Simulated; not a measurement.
# In_Mg (−1) in a 72-atom cell of MgF2 (P4_2/mnm), part 2 of 2

Wanted: the geometry of In_Mg at charge −1 in MgF2 (P4_2/mnm), and the states that it brings. We take a cell of 72 host atoms with 1 Mg taken out and 1 In put in.

Plane-wave PAW DFT, PBEsol; relaxation and single points of a defect supercell at fixed charge in a uniform background.

So far: Set-up; Relaxing the atoms, PBEsol.

**3. Levels and charges at this geometry**

Level of this step: plane-wave PAW DFT, PBEsol; single point of a charged defect supercell on the structure relaxed with PBEsol; PAW set soft_1.

Defect states can disperse in a cell of this size, so the energy is taken again at a 2×2×2 shifted mesh, on the relaxed structure. This run also reports how far each state near the gap is spread.

The sampling is now a 2×2×2 shifted mesh.

qm1.point/input.yaml reads:

```yaml
crystal:
  checkpoint: "../qm1.relax.run"
  host: checkpoint
total_charge: -1
basis:
  ecutwfc: 420
  xc_grid: 2
hamiltonian:
  xc: pbesol
  pseudopotentials: { kind: paw, paw: { folder: soft_1 }, xc_functional: pbe }
kpoints:
  mp_grid: { grid: [2, 2, 2], shift: [0.5, 0.5, 0.5] }
scf:
  occupations: { method: fermi_dirac, width: 0.01 }
  max_iter: 60
output:
  forces: true
  eigenvalues: true
  charged_corrections:
    epsilon: [2.03, 2.03, 2.06]
    static_epsilon: [5.73, 5.73, 4.84]
    defect_position: [0.5, 0.5, 0.666667]
  eigenstates: { localisation: true }
  populations: true
  band_densities: [{ bands: [v1, v1] }, { bands: [c1, c1] }]
  write_density: true
  write_potential: true
  volumetric_format: npy
checkpoint:
  read: "../qm1.relax.run"
  write: "../qm1.point.run"
  compress: false
  write_wavefunctions: false
  write_every: 100000
```

Run with:

```
$ dft run input.yaml --threads 4 --pin off --max-ram 7536MiB --backend cpu --events-out ev --progress --plain --runs-dir out
```

Numbers of over 12 decimals in the logs are rounded to 6 here.

The program printed:

```text
[...]
crystal.checkpoint: the structure is that of <dir>, a `relax` run, at its step 8: its result, under pbesol at a charge of -1 e; 72 atoms read, 0 with a starting moment; crystal.structure_sha256 for this input is
[...]
Crystal: 72 atoms, lattice volume = 791.292 Å³
Basis set: ecut = 420 eV, 15483 PW (Γ), exchange–correlation on 128×128×128 points (8 copies of the dense FFT grid, shifted against one another)
Bands: 362, of which v1, the nominal top of the filled ones, is band 290 counted from 1 (289 counted from 0)
Symmetry: 1 space group operations
[...]
k-points: 4 of 8 (time reversal used)
[...]
SCF iter   3: F=-88031.190009 eV  HF=-88031.190009 eV  |F-HF|=3.23e-8  |Δ(HF+E_count)|=   3.97e-7  Δρ=4.95e-6  dr2=9.95e-8  ethr=1.72e-11  ⟨swp⟩=12.0  Hψ=9952  notcnv=0
SCF 1 converged in 3 iterations: F = -88031.190009 eV  dr2 = 9.95e-8
[...]
SCF converged after 3 iterations
Free energy (F): -88031.190009 eV
[...]
Internal energy: -88031.190009 eV  (E = F + TS)
E sigma→0 (E₀):  -88031.190009 eV
Fermi energy:    8.468009 eV
[...]
--- Forces (eV/Å), atoms counted from 1 ---
  atom   1  Mg    -0.00397513    -0.00441538     0.00016050
  atom   2  Mg    -0.00129016     0.00182326    -0.00686286
  [... 12 atoms left out ...]
  atom  15  F     -0.00222705     0.00005423     0.00039957
  [... 12 atoms left out ...]
  atom  28  F      0.00319897    -0.00455878    -0.00040092
  [... 5 atoms left out ...]
  atom  34  F      0.00559238    -0.00500093     0.00006098
  atom  35  F      0.00514921    -0.00113079     0.00031296
  [... 12 atoms left out ...]
  atom  48  F     -0.00329809     0.00388157     0.00107202
  [... 5 atoms left out ...]
  atom  54  F     -0.00206251     0.00386073    -0.00134922
  [... 1 atom left out ...]
  atom  56  Mg    -0.00100892     0.00127716     0.00850791
  [... 5 atoms left out ...]
  atom  62  Mg    -0.00186729     0.00065797    -0.00952259
  [... 5 atoms left out ...]
  atom  68  In    -0.00784408     0.00344144     0.00009766
  [... 2 atoms left out ...]
  atom  71  F      0.00034531     0.00389712     0.00030146
  [... 1 atom left out ...]
  max |Σ_I F_I| component: 8.40e-5 eV/Å
[...]
F Makov-Payne    = n/a  (the rows are of the electrons' constant alone; dft place-levels tells what screens the charge)
[...]
--- Band table (eV) ---
[...]
[... further k-points left out ...]
--- Löwdin populations: 72 sites ---
  site symbol       q [e]
     0     Mg      8.3466
     1     Mg      8.3461
  [... 12 atoms left out ...]
    14      F      7.6986
  [... 12 atoms left out ...]
    27      F      7.7209
  [... 5 atoms left out ...]
    33      F      7.7209
    34      F      7.7742
  [... 12 atoms left out ...]
    47      F      7.7123
  [... 5 atoms left out ...]
    53      F      7.7123
  [... 1 atom left out ...]
    55     Mg      8.3506
  [... 5 atoms left out ...]
    61     Mg      8.3506
  [... 5 atoms left out ...]
    67     In     12.6597
  [... 2 atoms left out ...]
    70      F      7.6985
  [... 1 atom left out ...]
  spilling = 0.004246 (of n_electrons = 580.000000)
--- Band densities, each state counted as filled ---
  window                                       electrons  max residual (eV)  cut levels
  bands: [v1, v1]                               2.000000             1.1e-9           0
  bands: [c1, c1]                               2.000000             2.4e-4           0
```

It took 81 s on 4 threads of Arm Neoverse V1, shared host; peak memory 4.9 GiB; 5.3 min of CPU time.

Under PBEsol at a 2×2×2 shifted mesh the largest force component on this structure is 0.01 eV/Å.

From eigenstates.tsv, first k-point; energies on the run's zero. The participation number counts the atoms that a state is spread over, of 72; bands count from 0.

```
spin  band  energy (eV)  occupation  participation  largest share on  share
both   284        2.293        2.00           15.8               F34   0.12
both   285        2.342        2.00            8.8               F34   0.23
both   286        2.362        2.00            8.6               F48   0.21
both   287        2.426        2.00            6.6               F54   0.26
both   288        2.485        2.00           11.8               F54   0.18
both   289        6.881        2.00            4.2              In68   0.45
both   290       10.063        0.00           67.1              In68   0.03
both   291       10.761        0.00           24.2              In68   0.14
both   292       10.950        0.00           40.0              In68   0.09
both   293       11.511        0.00           47.3               F57   0.05
both   294       11.633        0.00           15.5              In68   0.20
```

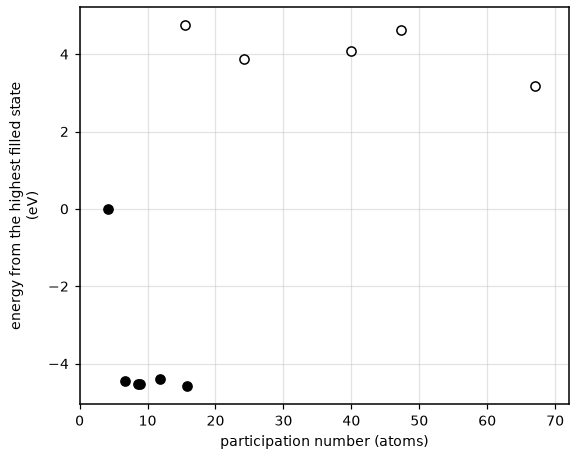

States next to the filling edge at the first k-point: energy against spread. Filled marks are occupied, open marks empty.

Under PBEsol at the first k-point of a 2×2×2 shifted mesh, the highest filled state is spread over 4 of 72 atoms, and the lowest empty one, 3.18 eV above it, is spread over 67 of 72 atoms.

Löwdin populations of the atoms near the centre, and their excess over far atoms of the same element, which can also hold differences between inequivalent host sites (the log counts sites from 0):

```
atom  distance from the centre (Å)  electrons  excess
In68                          0.38     12.660       -
 F28                          2.25      7.721  -0.057
 F34                          2.25      7.721  -0.057
 F15                          2.25      7.699  -0.079
 F71                          2.25      7.699  -0.079
 F48                          2.59      7.712  -0.065
 F54                          2.59      7.712  -0.065
Mg62                          3.11      8.351   0.004
```

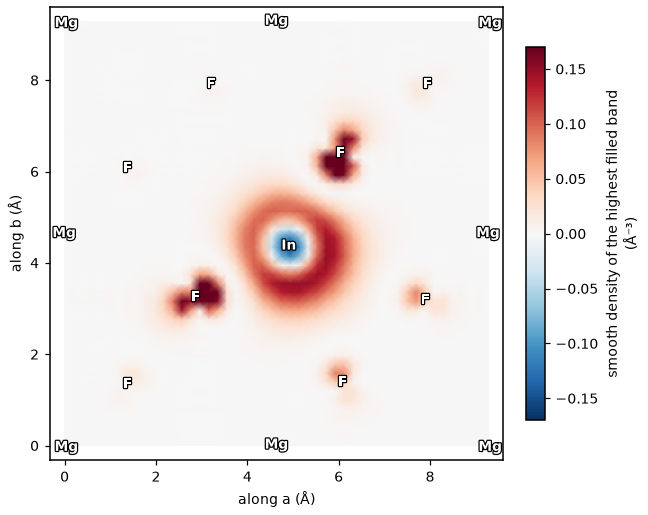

Smooth density of the highest filled band in the ab plane at fractional z = 0.667, through the centre, with atoms of Mg and F and In within 0.45 Å of it.

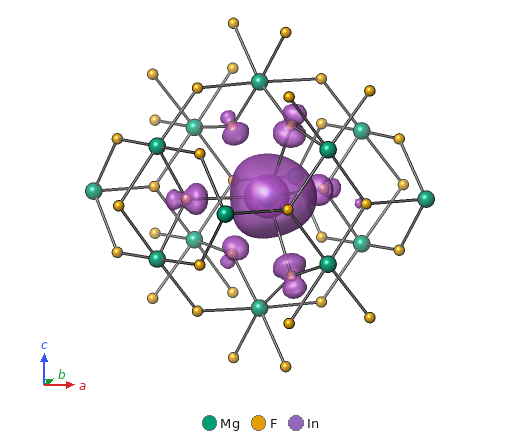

Surfaces of smooth density of the highest filled band = ±0.074 Å⁻³, which hold about 50 % of the integral of its size. The two colours are the two signs. Atoms within 5.5 Å of the centre are drawn.

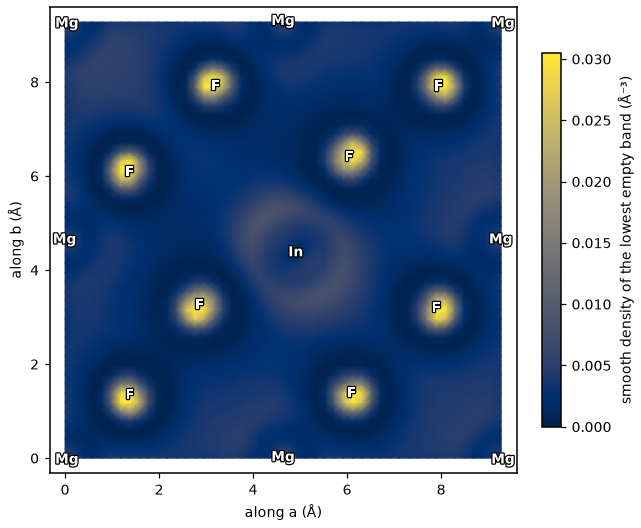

Smooth density of the lowest empty band in the ab plane at fractional z = 0.667, through the centre, with atoms of Mg and F and In within 0.45 Å of it.

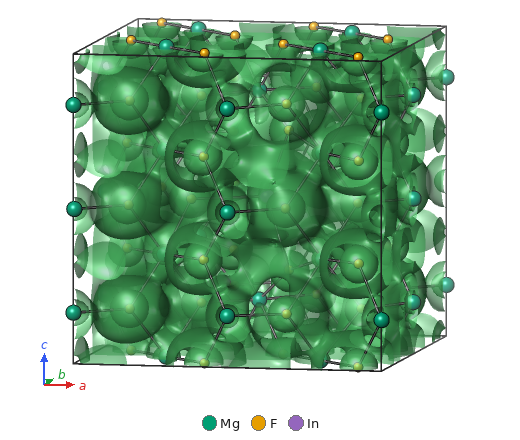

Surface of smooth density of the lowest empty band = 0.0024 Å⁻³, which holds about 70 % of the integral of its size.

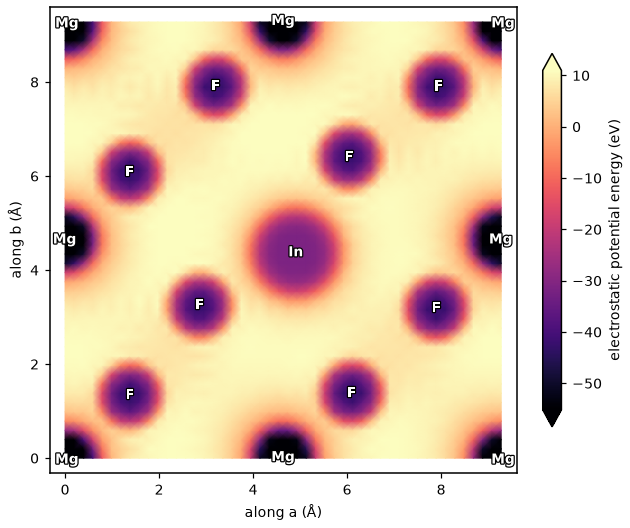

Electrostatic potential energy in the ab plane at fractional z = 0.667, through the centre, with atoms of Mg and F and In within 0.45 Å of it. With pseudopotentials it is smooth inside the atoms' cores, unlike the true potential.

From the caveats of place-levels on the PBEsol run of this state at a 2×2×2 shifted mesh, each cut to its opening words:

- charge −1: its alignment with the host at atomic sites is doubtful: the mean over the far sites moves by +0.0671 eV from their farther parts to their nearer, more than [...]
- charge −1: its displacements don't fall off away from the defect: farther atoms stand 0.03 Å off the host's places

**4. Outcome**

```yaml
charge: −1
total_moment: none, the run has no spin polarisation
energy_gained_in_the_first_finished_relaxation_of_this_state_as_set_up: 5.03 eV, from the randomly displaced start
largest_displacement_from_the_ideal_sites: 0.61 Å
neighbours_of_in68: F 2.33, F 2.33, F 2.38, F 2.38, F 2.50, F 2.50 Å
correction_by_place_levels_image_charge_and_alignment_pbesol: 0.19 eV
move_of_in68_off_its_site: 0.38 Å
highest_filled_state_at_the_first_k_point: spread over 4 of 72 atoms
lowest_empty_state_at_the_first_k_point: 3.18 eV above it, spread over 67 of 72 atoms
```

**Reading.** At charge −1 the cell relaxes by 5.03 eV from its start (a figure that depends in part on that start) in its first finished relaxation; after the last one (PBEsol) atoms stand up to 0.61 Å from the ideal sites; at the first k-point the highest filled state is spread over 4 of 72 atoms and the lowest empty one lies 3.18 eV above it. place-levels (PBEsol) holds charge −1 at 0 μB, and puts (0/−1) at 5.26 eV above the valence top, with a gap of 6.89 eV. The energy fell by 5.032 eV from the randomly displaced start; against the sites as typed, F54 ends farthest off, by 0.61 Å, once the mean shift is taken out. Against a neutral run at the same places, place-levels reads the difference in charge as narrow (1.21 Å where it is widest against the cell, wide from 1.59 Å); the carrier so read can be that of either run. Limits: PBEsol makes the gap too small and tends to spread out bound carriers; spin–orbit coupling, which can matter with heavy atoms, is left out.

[Logs are printed without paths, hosts, clocks, repeated set-up lines and the standing remarks that a program may print on its own settings, such as how far it seeks lower states.]

[Hosts, paths, dates, database ids (printed as entryN), source tags and the programs' standing remarks are cut or masked in the printed files.]

[A defect's name tells the site on which it was built; relaxed atoms can leave that site.]

[For some hosts the program warned that the k-mesh of the response run may be too coarse for force constants and the static dielectric constant; such warnings are not shown here.]
